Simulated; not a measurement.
# GaH₂ (doublet): one geometry, many settings at distance Ga1–H2 = 1.769 Å

Aim: run GaH₂ (doublet) at one geometry under a spread of methods and options, and see what each costs and gives.

Method: the settings change from run to run; program: unnamed code, Gaussian basis.

17 further runs of the same task are left out: 5 for a known fault of the program, 10 that didn't finish, 2 set aside as unsound or not needed.

**1. What is computed**

The geometry derives from a PBE0/def2-TZVP stationary point (not a proven minimum). One bond is set to the value named and the two fragments are kept rigid. No spin-orbit coupling is included. The filled d shell of Ga may be among the frozen orbitals whatever the setting's name suggests; the logs give the count.

3 atoms, charge 0, spin multiplicity 2.

Atoms are counted from 1 here; the program's logs count them from 0.

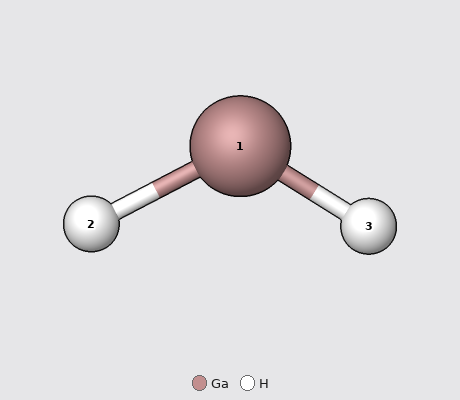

The structure; gallium pink, hydrogen white; atoms are numbered from 1 in the order of the file.

**2. CCSD(T)/aug-cc-pVDZ**

Contents of in.yaml:

```yaml
crystal:
  periodic: [false, false, false]
  atoms:
    - {symbol: Ga, position_ang: [0.000000, -0.023455, 0.002142]}
    - {symbol: H, position_ang: [0.000000, 0.854821, -1.533433]}
    - {symbol: H, position_ang: [0.000000, 0.767619, 1.385254]}
basis:
  gaussian: {orbitals: aug-cc-pVDZ}
magnetization: {spin_polarized: true, initial_magnetization: 1}
hamiltonian: {xc: {name: r2SCAN}}
correlation: {method: ccsd_t, electrons: outside_noble_gas}
scf: {omitted_lower_state_checks: [cluster_reference]}
```

Started as:

```console
dft run in.yaml --threads 1 --pin off --events-out ev --progress --plain --max-ram 2393MiB
```

Log:

```text
Functional definition: r2SCAN
  name "r2SCAN"
  cite "Furness, Kaplan, Ning, Perdew & Sun, J. Phys. Chem. Lett. 11, 8208 (2020) doi:10.1021/acs.jpclett.0c02405"
  cite "Furness, Kaplan, Ning, Perdew & Sun, J. Phys. Chem. Lett. 11, 9248 (2020) doi:10.1021/acs.jpclett.0c03077"
  parent r2scan
  parameter k0 = 0.174
  parameter k1 = 0.065
  parameter a1 = 4.9479
  exchange = r2scan_x(k0 = k0, k1 = k1, a1 = a1)
  correlation = r2scan_c
these checks for a lower state are left out or cut short: cluster_reference
576 factors; integrals over basis functions are off by at most 4.8e-4 eV
mean field evaluation 1: about -52406.5514 eV, gradient 9.6e0 eV
mean field evaluation 2: about -52406.5485 eV, gradient 9.6e0 eV
mean field evaluation 4: about -52407.2894 eV, gradient 1.1e0 eV
mean field evaluation 8: about -52407.2994 eV, gradient 2.8e-2 eV
mean field evaluation 16: about -52407.2994 eV, gradient 4.1e-5 eV
mean field -52407.29938301 eV, -1925.9327293824 hartree, gradient 8.0e-6 eV, S^2 0.755094; 0 other end points of the search recorded, 0 dependent functions left out
14 core orbitals not correlated: weight in the atoms' cores, before any rotation towards them, 0.998 or more for the frozen orbitals, at most 0.001 for the correlated occupied ones
reference -52362.96791002 eV, -1924.3035777987 hartree; 3, 2 occupied and 37, 38 virtual orbitals, 576 factors
second order -1.69597835 eV of doubles, -0.15275517 eV of singles
cycle   1  -2.21437729 eV  change   -3.7e-1 eV  update   5.1e-2
cycle   2  -2.36362912 eV  change   -1.5e-1 eV  update   1.9e-2
cycle   3  -2.36868865 eV  change   -5.1e-3 eV  update   4.8e-3
cycle   4  -2.36985830 eV  change   -1.2e-3 eV  update   1.7e-3
cycle   5  -2.36955905 eV  change    3.0e-4 eV  update   6.2e-4
cycle   6  -2.36947610 eV  change    8.3e-5 eV  update   1.9e-4
cycle   7  -2.36953491 eV  change   -5.9e-5 eV  update   7.2e-5
cycle   8  -2.36954079 eV  change   -5.9e-6 eV  update   2.8e-5
cycle   9  -2.36953084 eV  change    1.0e-5 eV  update   9.4e-6
cycle  10  -2.36953312 eV  change   -2.3e-6 eV  update   4.0e-6
perturbative correction -0.04119250 eV, -0.0015137963 hartree
Total energy: -52365.37863563 eV, -1924.3921703311 hartree
Checks for a lower state left out: cluster_reference
```

It took 2 s on 1 thread of AMD EPYC 9R45, shared host.

From the report: ⟨S²⟩ of the determinant 0.755 (pure doublet: 0.75); correlation -2.4107 eV; T1 0.030; largest double amplitude 0.03. The orbitals are Kohn-Sham ones, so correlation energy and T1 don't compare with those on Hartree-Fock orbitals.

**3. CCSDT(Q)/B on ROHF/6-31G**

Contents of in.yaml:

```yaml
crystal:
  periodic: [false, false, false]
  atoms:
    - {symbol: Ga, position_ang: [0.000000, -0.023455, 0.002142]}
    - {symbol: H, position_ang: [0.000000, 0.854821, -1.533433]}
    - {symbol: H, position_ang: [0.000000, 0.767619, 1.385254]}
basis:
  gaussian: {orbitals: 6-31G}
magnetization: {spin_polarized: false, initial_magnetization: 1}
correlation: {method: ccsdt_q_b, electrons: outside_noble_gas}
scf: {omitted_lower_state_checks: [cluster_reference]}
output: {forces: true}
```

The command is unchanged.

Log:

```text
Functional definition: HF
  name "HF"
  cite "Fock, Z. Phys. 61, 126 (1930) doi:10.1007/BF01340294"
  parent pbe
  exchange = exact_x
  correlation = 0
these checks for a lower state are left out or cut short: cluster_reference
530 factors; integrals over basis functions are off by at most 6.7e-8 eV
mean field evaluation 1: about -52354.6173 eV, gradient 6.4e0 eV
mean field evaluation 2: about -52354.6286 eV, gradient 6.5e0 eV
mean field evaluation 4: about -52355.1112 eV, gradient 1.4e0 eV
mean field evaluation 8: about -52355.1258 eV, gradient 7.0e-4 eV
mean field -52355.12575049 eV, -1924.0153837517 hartree, gradient 2.3e-6 eV, S^2 0.750000; 0 other end points of the search recorded, 0 dependent functions left out
14 core orbitals not correlated: weight in the atoms' cores, before any rotation towards them, 0.997 or more for the frozen orbitals, at most 0.002 for the correlated occupied ones
reference -52355.12575049 eV, -1924.0153837517 hartree; 3, 2 occupied and 16, 17 virtual orbitals, 530 factors
second order -0.88582422 eV of doubles, -0.00999345 eV of singles
cycle   1  -1.15566658 eV  change   -2.6e-1 eV  update   5.2e-2
cycle   2  -1.34056910 eV  change   -1.8e-1 eV  update   2.7e-2
cycle   3  -1.35216443 eV  change   -1.2e-2 eV  update   7.3e-3
cycle   4  -1.35552876 eV  change   -3.4e-3 eV  update   2.5e-3
cycle   5  -1.35511398 eV  change    4.1e-4 eV  update   1.0e-3
cycle   6  -1.35506959 eV  change    4.4e-5 eV  update   4.1e-4
cycle   7  -1.35528264 eV  change   -2.1e-4 eV  update   1.6e-4
cycle   8  -1.35517665 eV  change    1.1e-4 eV  update   6.6e-5
cycle   9  -1.35516046 eV  change    1.6e-5 eV  update   2.9e-5
cycle  10  -1.35517990 eV  change   -1.9e-5 eV  update   1.0e-5
cycle  11  -1.35518386 eV  change   -4.0e-6 eV  update   4.8e-6
cycle  12  -1.35518058 eV  change    3.3e-6 eV  update   2.1e-6
cycle  13  -1.35518003 eV  change    5.4e-7 eV  update   7.0e-7
cycle  14  -1.35518049 eV  change   -4.6e-7 eV  update   2.7e-7
perturbative correction -0.00029830 eV, -0.0000109624 hartree
the calculation of the forces begins
Total energy: -52356.48122928 eV, -1924.0651966785 hartree
Atom 0 at     0.000000    -0.023455     0.002142 Å, force     0.000000     0.239520    -1.346190 eV/Å
Atom 1 at     0.000000     0.854821    -1.533433 Å, force     0.000000    -0.507194     0.964684 eV/Å
Atom 2 at     0.000000     0.767619     1.385254 Å, force     0.000000     0.267674     0.381506 eV/Å
Dipole moment:     0.000000    -0.091892     0.072916 e Å
Checks for a lower state left out: cluster_reference
```

Run time: 4.4 s. Hardware: 1 thread of AMD EPYC 9R45, shared host.

From the report: correlation -1.3555 eV; T1 0.019; largest double amplitude 0.04.

**4. CISD/cc-pVTZ-DK**

Contents of in.yaml:

```yaml
crystal:
  periodic: [false, false, false]
  atoms:
    - {symbol: Ga, position_ang: [0.000000, -0.023455, 0.002142]}
    - {symbol: H, position_ang: [0.000000, 0.854821, -1.533433]}
    - {symbol: H, position_ang: [0.000000, 0.767619, 1.385254]}
basis:
  gaussian: {orbitals: cc-pVTZ-DK}
magnetization: {spin_polarized: false, initial_magnetization: 1}
correlation: {active_space: {ras: {orbitals: [7, 1, 54], electrons: 15, max_holes: 2, max_particles: 2}, fixed_orbitals: true}}
output: {forces: true}
```

The command is unchanged.

Log:

```text
Functional definition: HF
  name "HF"
  cite "Fock, Z. Phys. 61, 126 (1930) doi:10.1007/BF01340294"
  parent pbe
  exchange = exact_x
  correlation = 0
434 factors; integrals over basis functions are off by at most 9.5e-4 eV
mean field evaluation 1: about -52879.5258 eV, gradient 7.4e0 eV
mean field evaluation 2: about -52879.5271 eV, gradient 7.4e0 eV
mean field evaluation 4: about -52880.1147 eV, gradient 1.5e0 eV
mean field evaluation 8: about -52880.1353 eV, gradient 1.8e-3 eV
mean field -52880.13525765 eV, -1943.3091272756 hartree, gradient 4.6e-6 eV, S^2 0.750000; 0 other end points of the search recorded, 0 dependent functions left out
reference -52880.13525765 eV, -1943.3091272756 hartree; 17, 16 occupied and 54, 55 virtual orbitals, 434 factors
state -52884.46434681 eV, -1943.4682183678 hartree
the calculation of the forces begins
Total energy: -52884.46434681 eV, -1943.4682183678 hartree
Relativity: scalar
Atom 0 at     0.000000    -0.023455     0.002142 Å, force    -0.000000     0.966347    -1.356896 eV/Å
Atom 1 at     0.000000     0.854821    -1.533433 Å, force     0.000000    -0.874049     1.618120 eV/Å
Atom 2 at     0.000000     0.767619     1.385254 Å, force     0.000000    -0.092298    -0.261224 eV/Å
Dipole moment:    -0.000000    -0.097860     0.079924 e Å
```

Run time: 22 s. Hardware: 1 thread of AMD EPYC 9R45, shared host; peak memory 0.67 GiB.

From the report: 188,106 determinants.

**5. All runs side by side**

Where basis and cores are those of an earlier FCI/aug-cc-pVDZ run (-52365.6473 eV), and the state is the same kind, the miss against it is given.

```csv
level,correlated,functions,energy (eV),from FCI (meV),time
CCSD(T)/aug-cc-pVDZ (on r2SCAN orbitals),outside noble gas,54,-52365.3786,268.7,2 s
CCSDT(Q)/B on ROHF/6-31G,outside noble gas,33,-52356.4812,,4.4 s
CISD/cc-pVTZ-DK,valence,71,-52884.4643,,22 s
```

**6. What came out**

| quantity | value |
| --- | --- |
| runs | 3 |
| quickest | CCSD(T)/aug-cc-pVDZ (on r2SCAN orbitals), 2 s |
| slowest | CISD/cc-pVTZ-DK, 22 s |

What this shows: Total energies in different bases, with other cores or another treatment of relativity can't be set against each other. CISD/cc-pVTZ-DK took 11 times as long as CCSD(T)/aug-cc-pVDZ (on r2SCAN orbitals); the jobs differ in more than the method. Cores frozen from Kohn-Sham orbitals shift the total energy.
